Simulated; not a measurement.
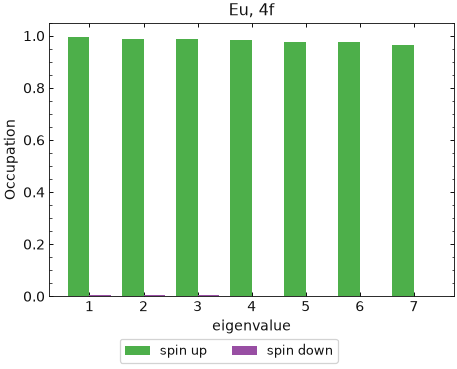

Eigenvalues of the local occupation matrix of the f shell (Löwdin-orthogonalised atomic projectors).

Structure: EuAgBi, space group P6_3/mmc, 6 atoms in the cell.

Level of theory: DFT PBE, scalar-relativistic, plane waves, PAW, spin-polarised, 9×9×4 k mesh, 420 eV cutoff.

Question: What configuration do these occupations show?

Answer: Counting eigenvalues over 0.6 as filled, Eu has 7 filled f states (f⁷), 7 up and 0 down; the eigenvalues sum to 6.9.

The run may have settled in a state above the lowest, so this need not be the ground state. Spin-orbit coupling is left out, which matters for Bi and Eu. Open shells can settle in several states, and this one need not be the lowest.

Run time: a run of the PBE cell relaxation behind this (6 atoms in its input) took 45 s of wall time on 8 threads of Arm Neoverse V2, with a peak memory of 1.3 GiB. The host was shared, and the program was a development build.
